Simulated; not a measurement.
# C3H4S: one molecule under many settings, part 2 of 2

Gaussian basis; the settings change from run to run.

### Step 7. SPW92/x2c-TZVPPall

Set apart from the defaults: charge -1, multiplicity 2, finite nuclei, relativity set to scalar, high accuracy.

Contents of in.yaml:

```yaml
crystal:
  periodic: [false, false, false]
  atoms:
    - {symbol: C, position_ang: [0.110725, 1.396827, -0.493582]}
    - {symbol: C, position_ang: [0.130102, 0.047778, 0.033047]}
    - {symbol: C, position_ang: [0.139233, -1.077637, 0.465526]}
    - {symbol: S, position_ang: [0.289805, -2.617844, 1.120359]}
    - {symbol: H, position_ang: [1.129089, 1.782470, -0.589422]}
    - {symbol: H, position_ang: [-0.447360, 2.075735, 0.156276]}
    - {symbol: H, position_ang: [-0.346274, 1.421415, -1.486221]}
    - {symbol: H, position_ang: [-0.913121, -3.085744, 0.738218]}
basis:
  gaussian: {orbitals: x2c-TZVPPall, nuclear_model: gaussian}
total_charge: -1
magnetization: {spin_polarized: true, initial_magnetization: 1}
hamiltonian: {xc: {name: SPW92}, pseudopotentials: {relativity: scalar}}
accuracy: high
```

Run with:

```sh
$ dft run in.yaml --threads 2 --pin off --events-out ev --progress --plain --max-ram 4352MiB
```

The program printed:

```text
Functional definition: SPW92
  name "SPW92"
  cite "Dirac, Proc. Camb. Phil. Soc. 26, 376 (1930) doi:10.1017/S0305004100016108"
  cite "Slater, Phys. Rev. 81, 385 (1951) doi:10.1103/PhysRev.81.385"
  cite "Perdew & Wang, Phys. Rev. B 45, 13244 (1992) doi:10.1103/PhysRevB.45.13244"
  exchange = slater_x
  correlation = pw_c
3218 factors; integrals over basis functions are off by at most 2.4e-8 eV
mean field evaluation 1: about -13962.3185 eV, gradient 4.6e1 eV
mean field evaluation 2: about -13892.9734 eV, gradient 1.1e2 eV
mean field evaluation 4: about -13966.4428 eV, gradient 3.2e1 eV
mean field evaluation 8: about -13973.1149 eV, gradient 1.1e0 eV
mean field evaluation 16: about -13973.1138 eV, gradient 4.9e-3 eV
mean field evaluation 32: about -13973.1138 eV, gradient 1.1e-7 eV
mean field evaluation 64: about -13973.0452 eV, gradient 5.1e-1 eV
mean field -13973.11381893 eV, -513.5024615291 hartree, gradient 2.1e-8 eV, S^2 0.750872; 6 other end points of the search recorded, 0 dependent functions left out
reference -13973.11382201 eV, -513.5024616420 hartree; 20, 19 occupied and 171, 172 virtual orbitals, 3218 factors
Total energy: -13973.11382201 eV, -513.5024616420 hartree
Relativity: scalar
```

It took 17 s on 2 threads of Arm Neoverse V1, shared host; peak memory 0.87 GiB.

⟨S²⟩ 0.751.

### Step 8. BHLYP/def2-mTZVPP

This run has multiplicity 3, restricted open-shell orbitals, atoms shaken by 0.08 Å, D3(BJ) dispersion.

Contents of in.yaml:

```yaml
crystal:
  periodic: [false, false, false]
  atoms:
    - {symbol: C, position_ang: [0.088811, 1.283057, -0.460320]}
    - {symbol: C, position_ang: [0.136609, 0.180228, 0.071710]}
    - {symbol: C, position_ang: [0.175222, -1.089054, 0.424224]}
    - {symbol: S, position_ang: [0.265741, -2.536067, 1.191149]}
    - {symbol: H, position_ang: [1.086369, 1.807669, -0.677848]}
    - {symbol: H, position_ang: [-0.415716, 1.980804, 0.359942]}
    - {symbol: H, position_ang: [-0.318286, 1.416465, -1.572446]}
    - {symbol: H, position_ang: [-0.913563, -3.022333, 0.615616]}
basis:
  gaussian: {orbitals: def2-mTZVPP}
magnetization: {spin_polarized: false, initial_magnetization: 2}
hamiltonian: {xc: {name: BHLYP}, dispersion: d3bj}
```

Same command.

The program printed:

```text
Functional definition: BHLYP
  name "BHLYP"
  cite "Becke, J. Chem. Phys. 98, 1372 (1993) doi:10.1063/1.464304"
  cite "Becke, Phys. Rev. A 38, 3098 (1988) doi:10.1103/PhysRevA.38.3098"
  cite "Lee, Yang & Parr, Phys. Rev. B 37, 785 (1988) doi:10.1103/PhysRevB.37.785"
  parameter a = 0.5
  exchange = (1 - a)*b88_x + a*exact_x
  correlation = lyp_c
1179 factors; their error is unknown
mean field evaluation 1: about -13993.1178 eV, gradient 5.5e1 eV
mean field evaluation 2: about -13969.2931 eV, gradient 9.5e1 eV
mean field evaluation 4: about -14002.2337 eV, gradient 7.3e0 eV
mean field evaluation 8: about -14002.4763 eV, gradient 2.5e-1 eV
mean field evaluation 16: about -13993.1183 eV, gradient 5.5e1 eV
mean field evaluation 32: about -14002.6234 eV, gradient 1.2e0 eV
mean field -14002.67576900 eV, -514.5888431562 hartree, gradient 1.6e-5 eV, S^2 2.000000; 6 other end points of the search recorded, 0 dependent functions left out
reference -14002.67593041 eV, -514.5888490880 hartree; 20, 18 occupied and 84, 86 virtual orbitals, 1179 factors
Total energy: -14002.87484265 eV, -514.5961589781 hartree
```

Wall time 9.5 s (2 threads of Arm Neoverse V1, shared host); peak memory 0.39 GiB.

### Step 9. RPBE/def2-TZVP

This run has multiplicity 3, restricted open-shell orbitals.

Contents of in.yaml:

```yaml
crystal:
  periodic: [false, false, false]
  atoms:
    - {symbol: C, position_ang: [0.110725, 1.396827, -0.493582]}
    - {symbol: C, position_ang: [0.130102, 0.047778, 0.033047]}
    - {symbol: C, position_ang: [0.139233, -1.077637, 0.465526]}
    - {symbol: S, position_ang: [0.289805, -2.617844, 1.120359]}
    - {symbol: H, position_ang: [1.129089, 1.782470, -0.589422]}
    - {symbol: H, position_ang: [-0.447360, 2.075735, 0.156276]}
    - {symbol: H, position_ang: [-0.346274, 1.421415, -1.486221]}
    - {symbol: H, position_ang: [-0.913121, -3.085744, 0.738218]}
basis:
  gaussian: {orbitals: def2-TZVP}
magnetization: {spin_polarized: false, initial_magnetization: 2}
hamiltonian: {xc: {name: RPBE}}
output: {forces: true}
```

Same command.

The program printed:

```text
Functional definition: RPBE
  name "RPBE"
  cite "Hammer, Hansen & Nørskov, Phys. Rev. B 59, 7413 (1999) doi:10.1103/PhysRevB.59.7413"
  cite "Perdew, Burke & Ernzerhof, Phys. Rev. Lett. 77, 3865 (1996) doi:10.1103/PhysRevLett.77.3865"
  parameter kappa = 0.804
  parameter beta = 0.06672455060314922
  exchange = rpbe_x(kappa = kappa, mu = beta*pi^2/3)
  correlation = pbe_c(beta = beta)
977 factors; their error is unknown
mean field evaluation 1: about -13984.7666 eV, gradient 8.3e1 eV
mean field evaluation 2: about -13748.2815 eV, gradient 2.4e2 eV
mean field evaluation 4: about -13994.5640 eV, gradient 5.1e1 eV
mean field evaluation 8: about -14006.3975 eV, gradient 7.1e-1 eV
mean field evaluation 16: about -14006.3764 eV, gradient 1.8e-3 eV
mean field evaluation 32: about -13856.7365 eV, gradient 9.8e1 eV
mean field evaluation 64: about -14005.4756 eV, gradient 1.4e1 eV
mean field -14006.37643346 eV, -514.7248400667 hartree, gradient 6.0e-6 eV, S^2 2.000000; 6 other end points of the search recorded, 0 dependent functions left out
the calculation of the forces begins
reference -14006.37647618 eV, -514.7248416367 hartree; 20, 18 occupied and 134, 136 virtual orbitals, 977 factors
Total energy: -14006.37647618 eV, -514.7248416367 hartree
Atom 0 at     0.110725     1.396827    -0.493582 Å, force     0.460521    -0.725784     0.062548 eV/Å
Atom 1 at     0.130102     0.047778     0.033047 Å, force    -0.458431     5.916305    -2.134508 eV/Å
Atom 2 at     0.139233    -1.077637     0.465526 Å, force     0.140931    -7.599259     2.934397 eV/Å
Atom 3 at     0.289805    -2.617844     1.120359 Å, force     2.996550     2.969685     0.256546 eV/Å
Atom 4 at     1.129089     1.782470    -0.589422 Å, force     0.460164     0.476585    -0.054183 eV/Å
Atom 5 at    -0.447360     2.075735     0.156276 Å, force    -0.218554     0.115083     0.230866 eV/Å
Atom 6 at    -0.346274     1.421415    -1.486221 Å, force    -0.294266     0.119426    -0.348014 eV/Å
Atom 7 at    -0.913121    -3.085744     0.738218 Å, force    -3.086916    -1.272041    -0.947651 eV/Å
Dipole moment:    -0.003303     0.381194    -0.128174 e Å
```

Run time: 9.5 s. Hardware: 2 threads of Arm Neoverse V1, shared host; peak memory 0.39 GiB.

Largest force 8.147 eV/Å, dipole 1.93 D.

### Step 10. HSE06/aug-pcseg-2

Set apart from the defaults: charge -1, multiplicity 2, D4 dispersion.

Edit in.yaml of step 9 so:

```diff
@@ -12,5 +12,6 @@
 basis:
-  gaussian: {orbitals: def2-TZVP}
-magnetization: {spin_polarized: false, initial_magnetization: 2}
-hamiltonian: {xc: {name: RPBE}}
+  gaussian: {orbitals: aug-pcseg-2}
+total_charge: -1
+magnetization: {spin_polarized: true, initial_magnetization: 1}
+hamiltonian: {xc: {name: HSE06}, dispersion: d4}
 output: {forces: true}
```

Launched as before.

The program printed:

```text
Functional definition: HSE06
  name "HSE06"
  cite "Heyd, Scuseria & Ernzerhof, J. Chem. Phys. 118, 8207 (2003) doi:10.1063/1.1564060"
  cite "Krukau, Vydrov, Izmaylov & Scuseria, J. Chem. Phys. 125, 224106 (2006) doi:10.1063/1.2404663"
  cite "Heyd & Scuseria, J. Chem. Phys. 120, 7274 (2004) doi:10.1063/1.1668634"
  cite "Ernzerhof & Perdew, J. Chem. Phys. 109, 3313 (1998) doi:10.1063/1.476928"
  cite "Perdew, Burke & Ernzerhof, Phys. Rev. Lett. 77, 3865 (1996) doi:10.1103/PhysRevLett.77.3865"
  parent pbe
  parameter a = 0.25
  parameter omega = 0.11/bohr
  # The whole range is PBE's own exchange, as in plane waves. The composition of these papers is wPBEh.
  exchange = pbe_x - a*pbe_x_sr(omega) + a*exact_x_sr(omega)
  correlation = pbe_c
1183 factors; their error is unknown
160 factors; integrals over basis functions are off by at most 4.6e-6 eV
mean field evaluation 1: about -13994.3232 eV, gradient 3.8e1 eV
mean field evaluation 2: about -13907.9306 eV, gradient 9.3e1 eV
mean field evaluation 4: about -14001.6384 eV, gradient 1.5e1 eV
mean field evaluation 8: about -14003.0009 eV, gradient 1.2e0 eV
mean field evaluation 16: about -14003.0648 eV, gradient 1.3e-2 eV
mean field evaluation 32: about -14003.0648 eV, gradient 2.4e-5 eV
mean field evaluation 64: about -14002.9801 eV, gradient 3.4e-4 eV
a density is far from that of the atoms, so the factors are made again for it
1739 factors; integrals over basis functions are off by at most 1.1e-3 eV
160 factors; integrals over basis functions are off by at most 3.7e-6 eV
mean field -14003.06526368 eV, -514.6031568216 hartree, gradient 1.4e-5 eV, S^2 0.750106; 0 other end points of the search recorded, 0 dependent functions left out
the calculation of the forces begins
reference -14003.06530036 eV, -514.6031581696 hartree; 20, 19 occupied and 260, 261 virtual orbitals, 1739 factors
Total energy: -14003.18951562 eV, -514.6077229964 hartree
Atom 0 at     0.110725     1.396827    -0.493582 Å, force    -0.037783    -0.056081     0.004242 eV/Å
Atom 1 at     0.130102     0.047778     0.033047 Å, force    -0.074445    -0.028098    -0.021441 eV/Å
Atom 2 at     0.139233    -1.077637     0.465526 Å, force     0.119060     0.061667     0.030251 eV/Å
Atom 3 at     0.289805    -2.617844     1.120359 Å, force     0.224720     0.108168     0.065291 eV/Å
Atom 4 at     1.129089     1.782470    -0.589422 Å, force     0.045247     0.046906    -0.014346 eV/Å
Atom 5 at    -0.447360     2.075735     0.156276 Å, force     0.003097     0.011805    -0.016001 eV/Å
Atom 6 at    -0.346274     1.421415    -1.486221 Å, force     0.009297     0.017954     0.025213 eV/Å
Atom 7 at    -0.913121    -3.085744     0.738218 Å, force    -0.289192    -0.162321    -0.073208 eV/Å
Dipole moment:     0.637927    -0.964161     0.698833 e Å
```

Run time: 1.9 min. Hardware: 2 threads of Arm Neoverse V1, shared host; peak memory 1.4 GiB.

Largest force 0.340 eV/Å, ⟨S²⟩ 0.750.

### Step 11. The runs in one table

| level | charge | multiplicity | geometry | functions | energy (eV) | time |
| --- | --- | --- | --- | --- | --- | --- |
| r2SCANh/def2-TZVPP | 0 | 1 | shaken | 191 | -14008.036 | 4.2 s |
| B3LYP5/aug-cc-pVTZ | 0 | 1 | relaxed | 280 | -14008.124 | 10 s |
| LC-wPBE/cc-pVTZ-DK | 0 | 1 | relaxed | 180 | -14036.718 | 4.2 s |
| B3LYP/cc-pVTZ-DK | 0 | 1 | relaxed, point charge | 180 | -14042.874 | 1.9 s |
| r2SCAN0/x2c-TZVPPall | 0 | 1 | scaled | 191 | -14035.921 | 4.2 s |
| SPW92/x2c-TZVPPall | -1 | 2 | relaxed | 191 | -13973.114 | 17 s |
| BHLYP/def2-mTZVPP | 0 | 3 | shaken | 104 | -14002.875 | 9.5 s |
| RPBE/def2-TZVP | 0 | 3 | relaxed | 154 | -14006.376 | 9.5 s |
| HSE06/aug-pcseg-2 | -1 | 2 | relaxed | 280 | -14003.190 | 1.9 min |

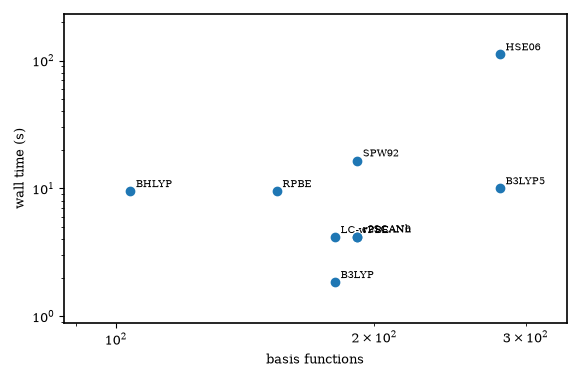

Wall time against the number of basis functions (shared host).

### Step 12. What came out

What follows sums up all 2 parts.

| quantity | value |
| --- | --- |
| runs | 9 |
| quickest | B3LYP/cc-pVTZ-DK, 1.9 s |
| slowest | HSE06/aug-pcseg-2, 1.9 min |
| spread of total energies, same state and geometry | 28.6 eV |

What this shows: Run time spans a factor of 60, from B3LYP/cc-pVTZ-DK to HSE06/aug-pcseg-2. The jobs differ in tasks and options as well as level. The totals spread over 29 eV; they can't be compared across methods or bases. Some of these runs are scalar-relativistic and others not, which shifts the totals of all-electron atoms past neon by eV; core potentials, where a basis has them, take the core out of the total altogether. At the PBE0-D4/def2-TZVP geometry and in the same state, runs without warnings or point charges leave forces up to 0.53 eV/Å (B3LYP5/aug-cc-pVTZ), against 6.6 eV/Å where the atoms were moved.
